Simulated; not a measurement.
**Run report: C₂H₉NSi₂, molecular dynamics (part 1 of 2)**

C₂H₉NSi₂, computed with RKS r2SCAN/6-31G*.

The geometry comes from this level: PBE0-D4/def2-TZVP.

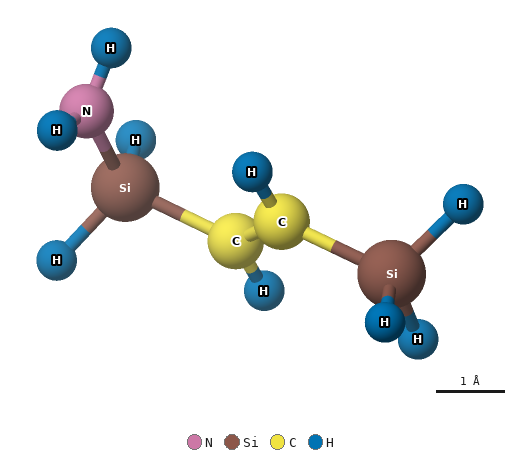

*The structure as given in the input (ball-and-stick view, seen at a tilt).*

Bond lengths as drawn: C–C 1.34 Å, C–H 1.09 Å, C–Si 1.86 to 1.87 Å, H–N 1.01 Å, H–Si 1.49 Å and N–Si 1.71 Å.

The input:
```yaml
crystal:
  periodic: [false, false, false]
  atoms:
    - {symbol: N, position_ang: [-1.764740, -1.079736, 1.615392]}
    - {symbol: Si, position_ang: [-0.058349, -1.209605, 1.551622]}
    - {symbol: C, position_ang: [0.746489, -0.221378, 0.183844]}
    - {symbol: C, position_ang: [0.057314, 0.527565, -0.683672]}
    - {symbol: Si, position_ang: [0.839135, 1.517964, -2.051459]}
    - {symbol: H, position_ang: [-2.223913, -0.274363, 2.004579]}
    - {symbol: H, position_ang: [-2.361659, -1.585588, 0.983961]}
    - {symbol: H, position_ang: [0.291614, -2.642901, 1.356513]}
    - {symbol: H, position_ang: [0.493782, -0.737882, 2.850681]}
    - {symbol: H, position_ang: [1.834165, -0.257568, 0.088178]}
    - {symbol: H, position_ang: [-1.029432, 0.555476, -0.577536]}
    - {symbol: H, position_ang: [2.313851, 1.334843, -2.003665]}
    - {symbol: H, position_ang: [0.517690, 2.964954, -1.908894]}
    - {symbol: H, position_ang: [0.331154, 1.079020, -3.380644]}
basis:
  gaussian: {orbitals: "6-31G*"}
hamiltonian: {xc: {name: r2SCAN}}
md: {timestep: 2 fs, n_steps: 20, ensemble: nvt_nose_hoover, temperature: 1000, initial_velocities: maxwell_boltzmann, seed: 735}
```

Run on 4 threads of Arm Neoverse V2, 23 GiB of memory available, shared host.

Launch command:
```bash
dft run in.yaml --threads 4 --pin off --events-out ev --progress --plain --max-ram 10444MiB
```

The program's output:
```
Functional definition: r2SCAN
  name "r2SCAN"
  cite "Furness, Kaplan, Ning, Perdew & Sun, J. Phys. Chem. Lett. 11, 8208 (2020) doi:10.1021/acs.jpclett.0c02405"
  cite "Furness, Kaplan, Ning, Perdew & Sun, J. Phys. Chem. Lett. 11, 9248 (2020) doi:10.1021/acs.jpclett.0c03077"
  parent r2scan
  parameter k0 = 0.174
  parameter k1 = 0.065
  parameter a1 = 4.9479
  exchange = r2scan_x(k0 = k0, k1 = k1, a1 = a1)
  correlation = r2scan_c
1322 factors; their error is unknown
mean field evaluation 1: about -19451.1497 eV, gradient 6.7e1 eV
mean field evaluation 2: about -19437.3772 eV, gradient 9.8e1 eV
mean field evaluation 4: about -19460.8541 eV, gradient 7.0e0 eV
mean field evaluation 8: about -19460.9827 eV, gradient 1.6e-1 eV
mean field evaluation 16: about -19460.8755 eV, gradient 1.2e-4 eV
mean field -19460.87547458 eV, -715.1739826358 hartree, gradient 1.9e-5 eV, S^2 0.000000; 0 other end points of the search recorded, 0 dependent functions left out
the calculation of the forces begins
reference -19460.87548715 eV, -715.1739830976 hartree; 28, 28 occupied and 73, 73 virtual orbitals, 1322 factors
md step     0: t =     0.00 fs  T =  1000.0 K  F+E_penalty+E_count = -19460.87547458 eV  E_kin = 1.551120 eV  conserved = -19459.32435460 eV  (28 SCF iters)
these checks for a lower state are left out or cut short: starts, cluster_reference, orbital_swaps, neighbouring_geometries, increment
1322 factors; their error is unknown
mean field -19460.17907141 eV, -715.1483902910 hartree, gradient 1.4e-5 eV, S^2 0.000000; 0 other end points of the search recorded, 0 dependent functions left out
[... from here on the field's lines of each further geometry are left out, up to the last ...]
md step     1: t =     2.00 fs  T =   630.8 K  F+E_penalty+E_count = -19460.17907141 eV  E_kin = 0.978450 eV  conserved = -19459.20065791 eV  (29 SCF iters)
md step     2: t =     4.00 fs  T =   492.2 K  F+E_penalty+E_count = -19459.98389839 eV  E_kin = 0.763535 eV  conserved = -19459.22065917 eV  (30 SCF iters)
md step     3: t =     6.00 fs  T =   648.7 K  F+E_penalty+E_count = -19460.28166530 eV  E_kin = 1.006158 eV  conserved = -19459.27642135 eV  (30 SCF iters)
md step     4: t =     8.00 fs  T =   475.9 K  F+E_penalty+E_count = -19459.94167621 eV  E_kin = 0.738105 eV  conserved = -19459.20534712 eV  (29 SCF iters)
md step     5: t =    10.00 fs  T =   337.4 K  F+E_penalty+E_count = -19459.74477272 eV  E_kin = 0.523410 eV  conserved = -19459.22402014 eV  (31 SCF iters)
md step     6: t =    12.00 fs  T =   342.9 K  F+E_penalty+E_count = -19459.72106934 eV  E_kin = 0.531863 eV  conserved = -19459.19288714 eV  (31 SCF iters)
md step     7: t =    14.00 fs  T =   575.2 K  F+E_penalty+E_count = -19460.13072006 eV  E_kin = 0.892269 eV  conserved = -19459.24389351 eV  (29 SCF iters)
md step     8: t =    16.00 fs  T =   635.2 K  F+E_penalty+E_count = -19460.28366558 eV  E_kin = 0.985222 eV  conserved = -19459.30652870 eV  (29 SCF iters)
md step     9: t =    18.00 fs  T =   307.9 K  F+E_penalty+E_count = -19459.59438345 eV  E_kin = 0.477649 eV  conserved = -19459.12709610 eV  (29 SCF iters)
md step    10: t =    20.00 fs  T =   534.0 K  F+E_penalty+E_count = -19460.11440739 eV  E_kin = 0.828240 eV  conserved = -19459.29893887 eV  (30 SCF iters)
md step    11: t =    22.00 fs  T =   697.6 K  F+E_penalty+E_count = -19460.34248214 eV  E_kin = 1.082062 eV  conserved = -19459.27707261 eV  (29 SCF iters)
md step    12: t =    24.00 fs  T =   477.6 K  F+E_penalty+E_count = -19459.94808491 eV  E_kin = 0.740814 eV  conserved = -19459.22787438 eV  (30 SCF iters)
md step    13: t =    26.00 fs  T =   322.2 K  F+E_penalty+E_count = -19459.68472944 eV  E_kin = 0.499698 eV  conserved = -19459.20858592 eV  (30 SCF iters)
md step    14: t =    28.00 fs  T =   438.5 K  F+E_penalty+E_count = -19459.86311842 eV  E_kin = 0.680165 eV  conserved = -19459.20965566 eV  (31 SCF iters)
md step    15: t =    30.00 fs  T =   726.7 K  F+E_penalty+E_count = -19460.38722196 eV  E_kin = 1.127207 eV  conserved = -19459.29195391 eV  (29 SCF iters)
md step    16: t =    32.00 fs  T =   630.0 K  F+E_penalty+E_count = -19460.22599814 eV  E_kin = 0.977237 eV  conserved = -19459.28707169 eV  (30 SCF iters)
md step    17: t =    34.00 fs  T =   427.1 K  F+E_penalty+E_count = -19459.76293890 eV  E_kin = 0.662480 eV  conserved = -19459.14399798 eV  (30 SCF iters)
md step    18: t =    36.00 fs  T =   683.1 K  F+E_penalty+E_count = -19460.32480279 eV  E_kin = 1.059561 eV  conserved = -19459.31468715 eV  (29 SCF iters)
md step    19: t =    38.00 fs  T =   543.5 K  F+E_penalty+E_count = -19460.02003664 eV  E_kin = 0.842971 eV  conserved = -19459.23332099 eV  (29 SCF iters)
the calculation of the forces begins
reference -19459.63347056 eV, -715.1283398299 hartree; 28, 28 occupied and 73, 73 virtual orbitals, 1322 factors
1322 factors; their error is unknown
mean field evaluation 192: about -19459.6335 eV, gradient 1.9e-2 eV
mean field -19459.63345811 eV, -715.1283393724 hartree, gradient 1.9e-5 eV, S^2 0.000000; 1 other end points of the search recorded, 0 dependent functions left out
the calculation of the forces begins
reference -19459.63347056 eV, -715.1283398299 hartree; 28, 28 occupied and 73, 73 virtual orbitals, 1322 factors
md step    20: t =    40.00 fs  T =   313.0 K  F+E_penalty+E_count = -19459.63345811 eV  E_kin = 0.485541 eV  conserved = -19459.20918594 eV  (29 SCF iters)
```

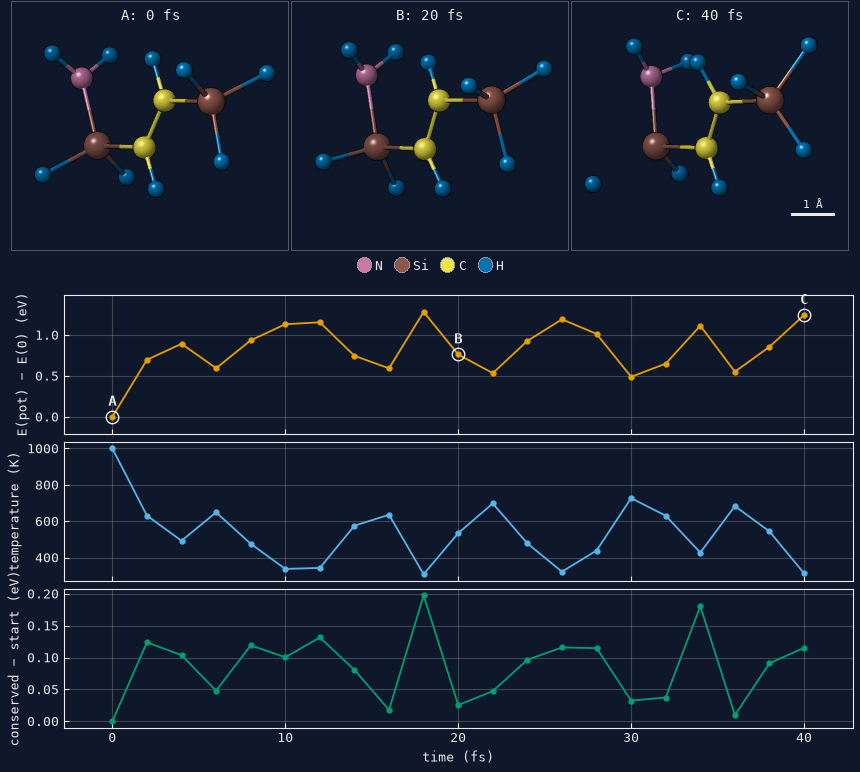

*Frames of the molecular dynamics (ball-and-stick, seen at a tilt) above the curves, on which the letters mark them.*

The trajectory kept here has 21 frames over 40 fs. The temperature starts at 1000 K, ranges from 308 to 1000 K and averages 527 K over the second half. The potential energy ends 1.242 eV above its first value. The conserved quantity stays within 0.2 eV. After an unweighted best fit of the last frame on the first, the root-mean-square displacement is 0.38 Å, and H14 has moved furthest (0.64 Å).

```
Total energy: -19459.63347056 eV, -715.1283398299 hartree
Atom 0 at    -1.718750    -1.041073     1.383452 Å, force    -1.081436    -0.647186    -0.139293 eV/Å
Atom 1 at    -0.042762    -1.190668     1.600003 Å, force     1.642827     2.593659     1.753174 eV/Å
Atom 2 at     0.764607    -0.256718     0.159819 Å, force     0.664223    -2.238072     3.440449 eV/Å
Atom 3 at     0.100894     0.574792    -0.565086 Å, force    -0.925524     2.420291    -1.921743 eV/Å
Atom 4 at     0.778915     1.452940    -2.010879 Å, force    -2.130398     1.520397    -1.343352 eV/Å
Atom 5 at    -2.189909    -0.157525     1.431567 Å, force    -0.248296     0.379691     0.024314 eV/Å
Atom 6 at    -2.064862    -1.592568     0.583520 Å, force     0.067591     0.394740     0.634535 eV/Å
Atom 7 at     0.193477    -2.566945     1.520367 Å, force     0.535779    -1.940396    -0.146887 eV/Å
Atom 8 at     0.671766    -0.667735     3.126670 Å, force    -1.331558    -0.675878    -2.267942 eV/Å
Atom 9 at     1.807503    -0.296357     0.033910 Å, force     1.644713    -0.672072    -0.620251 eV/Å
Atom 10 at    -0.876118     0.938927    -0.308023 Å, force    -1.071911    -0.471454     0.099173 eV/Å
Atom 11 at     2.077044     1.086254    -2.501015 Å, force     0.931391    -0.474781    -0.252823 eV/Å
Atom 12 at     0.749381     2.923694    -1.718072 Å, force     0.225374    -0.040627     0.008333 eV/Å
Atom 13 at    -0.331693     1.373429    -3.138150 Å, force     1.077225    -0.148313     0.732313 eV/Å
Dipole moment:    -0.119028    -0.015761    -0.144082 e Å
```

Trajectory as extended XYZ (Å, eV, eV/Å), 21 frames, from step=0 to step=20:
```
14
Properties=species:S:1:pos:R:3:forces:R:3 step=0 time_fs=0.0 energy=-19460.87548 temperature=1000.0
N    -1.7647   -1.0797    1.6154   -0.0830  -0.0717   0.1026
Si   -0.0583   -1.2096    1.5516    0.2425  -0.0515   0.0341
C     0.7465   -0.2214    0.1838    0.2647  -0.3299   0.3849
C     0.0573    0.5276   -0.6837   -0.2038   0.3310  -0.3942
Si    0.8391    1.5180   -2.0515   -0.0170   0.0315  -0.0390
H    -2.2239   -0.2744    2.0046   -0.1229   0.2012   0.0892
H    -2.3617   -1.5856    0.9840   -0.1563  -0.1174  -0.1591
H     0.2916   -2.6429    1.3565    0.0087  -0.0693   0.0127
H     0.4938   -0.7379    2.8507    0.0165   0.0027   0.0690
H     1.8342   -0.2576    0.0882    0.1622   0.0012  -0.0218
H    -1.0294    0.5555   -0.5775   -0.1670  -0.0072   0.0308
H     2.3139    1.3348   -2.0037    0.0528   0.0044  -0.0130
H     0.5177    2.9650   -1.9089    0.0042   0.0686  -0.0232
H     0.3312    1.0790   -3.3806   -0.0017   0.0063  -0.0728
14
Properties=species:S:1:pos:R:3:forces:R:3 step=1 time_fs=2.0 energy=-19460.17907 temperature=630.8
N    -1.7627   -1.0775    1.6009   -0.9028   0.9454   0.5293
Si   -0.0573   -1.2074    1.5585   -0.9444  -2.9698  -4.4272
C     0.7665   -0.2442    0.1966    0.8015   1.3471  -1.2349
C     0.0350    0.5344   -0.6802    1.0687  -0.6042   0.9706
Si    0.8312    1.5184   -2.0554    1.1594   0.2418   1.1849
H    -2.2279   -0.2228    1.9460    0.5914  -0.6205  -0.1160
H    -2.4072   -1.5484    0.9938    0.0035  -0.4026  -0.3664
H     0.4043   -2.7071    1.3847   -0.5739   1.1139   0.1220
H     0.4257   -0.7866    2.6919    1.8424   1.7100   4.6300
H     1.9269   -0.2019    0.1139   -1.8606  -0.2749  -0.0034
H    -1.0463    0.5954   -0.5137   -0.0194  -0.2171  -0.1262
H     2.3435    1.2788   -1.9799   -0.6898   0.1127  -0.0737
H     0.5873    2.9859   -1.9557   -0.0426   0.0385   0.0911
H     0.3514    1.1278   -3.3426   -0.4334  -0.4203  -1.1800
14
Properties=species:S:1:pos:R:3:forces:R:3 step=2 time_fs=4.0 energy=-19459.98390 temperature=492.2
N    -1.7632   -1.0726    1.5878   -1.4348   0.5072  -0.0280
Si   -0.0576   -1.2094    1.5593   -0.2042  -3.1309  -3.6302
C     0.7891   -0.2626    0.2053   -0.1043   2.4762  -2.0040
C     0.0162    0.5393   -0.6736    1.6865  -1.0969   1.7619
Si    0.8249    1.5193   -2.0576    1.4961   0.2784   1.4601
H    -2.2093   -0.1950    1.8829    0.5942  -0.3867   0.1156
H    -2.4527   -1.5265    0.9895    0.6518  -0.2490  -0.0034
H     0.4949   -2.7287    1.4176   -0.9332   1.4768   0.1300
H     0.4282   -0.7698    2.7104    1.4353   1.4904   3.8821
H     1.9484   -0.1568    0.1395   -1.9465  -0.5339  -0.1231
H    -1.0639    0.6270   -0.4546    0.3016  -0.3790  -0.3043
H     2.3467    1.2271   -1.9590   -0.9520   0.1801  -0.1326
H     0.6553    3.0083   -1.9991   -0.0834  -0.1125   0.1910
H     0.3550    1.1605   -3.3498   -0.5071  -0.5202  -1.3151
14
Properties=species:S:1:pos:R:3:forces:R:3 step=3 time_fs=6.0 energy=-19460.28166 temperature=648.7
N    -1.7676   -1.0664    1.5747   -0.8481  -0.4802  -0.4098
Si   -0.0581   -1.2156    1.5551    1.5867  -1.2733   0.5408
C     0.8114   -0.2731    0.2077   -2.5706   2.7737  -1.9892
C     0.0028    0.5406   -0.6613    2.0841  -1.1878   1.9336
Si    0.8206    1.5205   -2.0579    0.9177   0.0617   0.5369
H    -2.1679   -0.1820    1.8243    0.0953   0.5911   0.4634
H    -2.4732   -1.5142    0.9852    0.7780  -0.2641   0.0636
H     0.5499   -2.6937    1.4555   -1.0468   1.2234   0.0901
H     0.4856   -0.6959    2.8775   -0.3434  -0.0960  -0.3632
H     1.8954   -0.1321    0.1605   -0.0206  -0.4863  -0.3245
H    -1.0700    0.6441   -0.4072    0.3622  -0.4673  -0.4069
H     2.3134    1.1823   -1.9432   -0.6951   0.1555  -0.1651
H     0.7201    3.0264   -2.0352   -0.1409  -0.2754   0.2666
H     0.3392    1.1732   -3.4073   -0.1584  -0.2752  -0.2364
14
Properties=species:S:1:pos:R:3:forces:R:3 step=4 time_fs=8.0 energy=-19459.94168 temperature=475.9
N    -1.7744   -1.0615    1.5604    0.1571  -0.1359   0.1071
Si   -0.0565   -1.2235    1.5517    1.7755   0.3821   2.0418
C     0.8254   -0.2747    0.2036   -5.4144   2.3485  -1.4988
C    -0.0039    0.5382   -0.6429    2.4470  -0.9599   1.5268
Si    0.8176    1.5217   -2.0574   -0.0769  -0.1349  -0.3636
H    -2.1229   -0.1463    1.7834   -0.0431   0.4308   0.3375
H    -2.4639   -1.5120    0.9832    0.1710  -0.4749  -0.3073
H     0.5648   -2.6118    1.4969   -0.7875   0.2410   0.0261
H     0.5299   -0.6257    3.0308   -0.9403  -0.7118  -1.9698
H     1.8416   -0.1261    0.1690    2.6864  -0.1604  -0.4961
H    -1.0621    0.6434   -0.3754    0.0423  -0.4673  -0.3687
H     2.2536    1.1434   -1.9336    0.0262   0.0091  -0.1597
H     0.7795    3.0339   -2.0610   -0.2096  -0.3285   0.3148
H     0.3174    1.1755   -3.4739    0.1665  -0.0378   0.8098
14
Properties=species:S:1:pos:R:3:forces:R:3 step=5 time_fs=10.0 energy=-19459.74477 temperature=337.4
N    -1.7807   -1.0569    1.5464    0.6781   0.8256   0.6268
Si   -0.0524   -1.2310    1.5511    0.9459   2.3759   2.3682
C     0.8221   -0.2687    0.1947   -2.8217   2.0225  -0.8430
C    -0.0028    0.5327   -0.6194    2.3265  -0.3476   0.6189
Si    0.8145    1.5228   -2.0575   -0.9655  -0.2770  -0.6977
H    -2.0795   -0.0942    1.7554   -0.0026  -0.7082  -0.0684
H    -2.4480   -1.5280    0.9695   -0.1744  -0.3319  -0.3998
H     0.5496   -2.5207    1.5392   -0.0552  -1.5264  -0.0310
H     0.5382   -0.5827    3.1088   -1.0135  -0.8607  -2.3523
H     1.8906   -0.1261    0.1585    0.5082  -0.4198  -0.4127
H    -1.0527    0.6247   -0.3577   -0.2915  -0.4042  -0.2768
H     2.1947    1.1048   -1.9302    0.8499  -0.1968  -0.1352
H     0.8309    3.0289   -2.0748   -0.2640  -0.2193   0.3393
H     0.3019    1.1763   -3.5095    0.2799   0.0678   1.2635
14
Properties=species:S:1:pos:R:3:forces:R:3 step=6 time_fs=12.0 energy=-19459.72107 temperature=342.9
N    -1.7852   -1.0501    1.5342    0.7211   0.2557   0.2817
Si   -0.0470   -1.2352    1.5537    0.2244   3.5010   2.2581
C     0.8096   -0.2563    0.1831    0.4674   0.9764   0.2029
C     0.0058    0.5260   -0.5940    1.1784   0.6996  -0.6358
Si    0.8101    1.5235   -2.0585   -1.0087  -0.5474  -0.4316
H    -2.0361   -0.0691    1.7247   -0.3194  -0.8269  -0.2142
H    -2.4388   -1.5568    0.9405    0.2275   0.3368   0.1108
H     0.5322   -2.4879    1.5805    0.4355  -2.5414  -0.0563
H     0.5077   -0.5727    3.0967   -0.9166  -0.8429  -2.3078
H     1.9591   -0.1423    0.1321   -1.7710  -0.5338  -0.2622
H    -1.0544    0.5905   -0.3505   -0.1507  -0.3119  -0.2660
H     2.1683    1.0587   -1.9320    1.0096  -0.2202  -0.1525
H     0.8723    3.0155   -2.0757   -0.2825   0.0044   0.3447
H     0.2971    1.1797   -3.4967    0.1849   0.0506   1.1283
```

The run behind this (14 atoms in its input) took 39 s on 4 threads of Arm Neoverse V2. The machine was shared, so the time is rough. The program was a development build.
